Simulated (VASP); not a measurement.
# ZnO (P6_3mc): a series in biaxial strain in the (0001) plane, part 2 of 2

Wanted: the response of ZnO to biaxial strain in the (0001) plane, as a table, with a fit that predicts a row left out.

VASP 6.6.1, plane waves and PAW; the level of theory is named at each step.

So far. Step 5 (Band edges, r2SCAN): The run ends at a pressure of 7.04 GPa, with forces up to 0.0028 eV/Å.

### Step 6. All members

Runs beyond LDA use the data sets made with LDA; this shifts their levels slightly, and their total energies have another zero (at TB-mBJ, which has no energy functional, they mean nothing).

The other members went through these steps as far as the tables show, with the same cutoff and, step by step, the same mesh; 51 runs are not shown. The session took 5.9 core hours (wall time by ranks) on a shared machine.

```csv
in-plane strain (%),strain along the normal (%),"in-plane stress, tension positive (GPa)",energy above the unstrained row (meV/atom),"gap on the mesh, LDA (eV)"
-2.000,2.067,-4.735,7.214,0.771
-1.500,1.563,-3.522,4.134,0.779
-1.000,1.059,-2.357,1.938,0.786
-0.500,0.554,-1.138,0.554,0.793
0,0.020,-0.031,0.000,0.800
0.500,-0.497,1.131,0.277,0.805
1.000,-1.030,2.259,1.374,0.810
1.500,-1.563,3.376,3.263,0.814
2.000,-2.111,4.472,5.924,0.817
```

Slopes at zero strain, from cubics through all rows: strain ratio -1.044, stress over strain 230 GPa. For (0001) the ratio is −2C₁₃/C₃₃.

Band edges at TB-mBJ with spin-orbit coupling, counted from the valence-band top at Γ, spin-orbit pairs averaged, with one row partly withheld:

```csv
in-plane strain (%),gap (eV),conduction band at Γ (eV),lowest conduction level on M–L (eV),second valence level below the top (eV),third valence level below the top (eV)
-2.000,2.537,2.537,7.320,0.050,0.129
-1.500,2.546,2.546,7.332,0.051,0.130
-1.000,2.556,2.556,7.343,0.053,0.132
-0.500,2.563,2.563,7.351,0.054,0.136
0,2.571,2.571,7.360,0.055,0.144
0.500,?,?,7.366,0.056,0.151
1.000,2.581,2.581,7.370,0.058,0.161
1.500,2.584,2.584,7.372,0.059,0.169
2.000,2.586,2.586,7.373,0.060,0.181
```

Conduction masses, in electron masses:

```csv
in-plane strain (%),"conduction mass at Γ, along the axis","conduction mass at Γ, across it"
-2.000,0.306,0.342
-1.500,0.311,0.342
-1.000,0.316,0.338
-0.500,0.319,0.334
0,0.325,0.338
0.500,0.326,0.331
1.000,0.328,0.328
1.500,0.336,0.329
2.000,0.335,0.327
```

Band edges at r2SCAN, counted from the valence-band top at Γ:

```csv
in-plane strain (%),gap (eV),conduction band at Γ (eV),lowest conduction level on M–L (eV),second valence level below the top (eV),third valence level below the top (eV)
-2.000,1.269,1.269,6.064,0.000,0.140
-1.500,1.276,1.277,6.079,0.000,0.127
-1.000,1.283,1.284,6.091,0.000,0.117
-0.500,1.289,1.290,6.102,0.000,0.110
0,1.295,1.296,6.113,0.000,0.106
0.500,1.301,1.301,6.122,0.000,0.103
1.000,1.305,1.305,6.129,0.000,0.103
1.500,1.309,1.309,6.136,0.000,0.103
2.000,1.312,1.312,6.142,0.000,0.107
```

Conduction masses, in electron masses:

```csv
in-plane strain (%),"conduction mass at Γ, along the axis","conduction mass at Γ, across it"
-2.000,0.183,0.203
-1.500,0.186,0.202
-1.000,0.188,0.199
-0.500,0.191,0.198
0,0.195,0.199
0.500,0.196,0.196
1.000,0.198,0.194
1.500,0.201,0.193
2.000,0.202,0.190
```

### Step 7. A fit to the known rows

The quantity to fit is the conduction level at Γ above the mean of the three top valence levels at TB-mBJ with spin-orbit coupling: 2.596, 2.607, 2.617, 2.627, 2.638, 2.654, 2.660, 2.667 eV in the rows shown.

Fitting a parabola to the 8 known rows (e: strain in %) gives E = − 0.001375 e² + 0.01785 e + 2.637 in eV; the residuals are 5.7e-4 eV r.m.s.

For the withheld row, e = 0.5, the fit gives 2.6454 eV.

### Step 8. The withheld row

The calculation gives 2.6470 eV, so the prediction is 0.0016 eV too low, more than twice the residual of the fit.

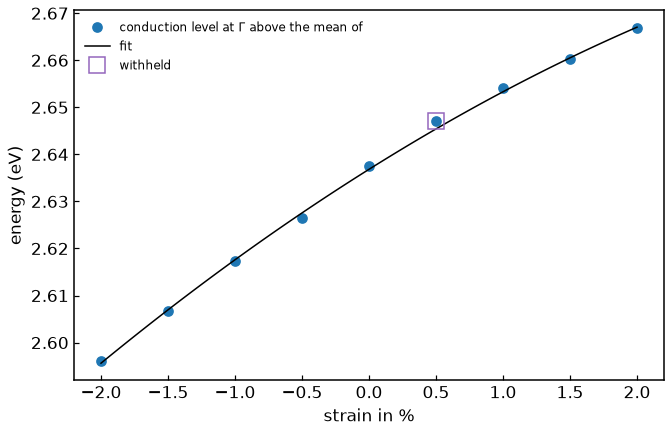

The rows, the fit and the withheld row.

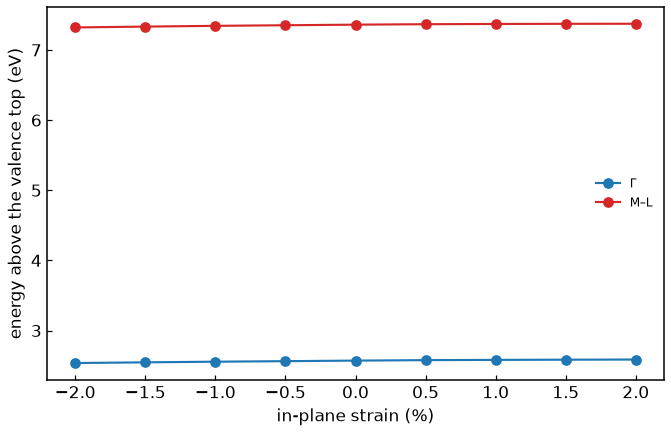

Conduction valleys at TB-mBJ with spin-orbit coupling.

### Step 9. Outcome

```yaml
ratio_of_normal_to_in_plane_strain: -1.044
biaxial_modulus: 230 GPa
gap_of_the_unstrained_cell_tb_mbj_with_spin_orbit_coupling: 2.57 eV
gap_of_the_unstrained_cell_r2scan: 1.29 eV
slope_at_zero_strain_of_the_conduction_level_at_gamma_above_the_mean_of_the_three_top_valence_levels_tb_mbj_with_spin_orbit_coupling: 18 meV per %
error_of_the_predicted_row: -1.6 meV
```

What this shows: As a check, the curvature of the energy gives 232 GPa for the same modulus (energy per volume = M × strain²), 1 % from the slope of the stress. The energy also has a linear term worth 0.19 GPa that the stress column lacks, a mark of the finite basis. At TB-mBJ with spin-orbit coupling the lowest conduction valley is Γ throughout, and the gap runs between 2.54 and 2.59 eV. At r2SCAN the lowest conduction valley is Γ throughout, and the gap runs between 1.27 and 1.31 eV. Hole masses are left out throughout, since the top bands are degenerate or cross in many series; of conduction masses, those of the Γ, L and (for Si and Ge under (001) strain) Δ valleys are kept where they change by under an eighth between rows. A measured gap of unstrained ZnO is 3.4 eV (arxiv:0805.4641, fundamental direct gap at Gamma, experimental literature value, temperature not given); the static gaps here belong to the lattice relaxed at LDA. TB-mBJ is a potential fitted for gaps; it has no energy functional, so its total energies and forces mean nothing, and its bands tend to come out too narrow. r2SCAN opens gaps somewhat over GGA but leaves them below measured values as a rule. Spin-orbit coupling is left out at r2SCAN, so the valence splittings there lack it. Temperature, zero-point motion and excitons are left out.

Wall times in the study that this comes from, which may hold more runs than are used here (VASP, ZnO, 4 atoms, cutoff 600 eV), on shared hosts:

| run | level | k-mesh | hardware | runs | wall time |
| --- | --- | --- | --- | --- | --- |
| cell relaxation | LDA | 11×11×6 | 16 MPI ranks of Intel Xeon 6975P-C (Granite Rapids) | 2 | 6.4 to 41 s each |
| relaxation of atoms | LDA | 11×11×6 | 4 MPI ranks of Intel Xeon 6975P-C (Granite Rapids) | 32 | 12 to 42 s each |
| SCF and bands | TB-mBJ, spin-orbit | 9×9×5 | 4 MPI ranks of Intel Xeon 6975P-C (Granite Rapids) | 9 | 4 to 8.6 min each |
| SCF and bands | r2SCAN | 9×9×5 | 4 MPI ranks of Intel Xeon 6975P-C (Granite Rapids) | 9 | 34 to 53 s each |

[Lines on the potential files, build, host, timing and source positions are cut from VASP's logs without a mark.]

[Logs are printed without paths, hosts, clocks, repeated set-up lines and the standing remarks that a program may print on its own settings, such as how far it seeks lower states.]

[Hosts, paths, dates, database ids (printed as entryN), source tags and the programs' standing remarks are cut or masked in the printed files.]

[In band tables of VASP the shares of atoms and orbitals are scaled to a sum of 1 inside the atoms' spheres.]
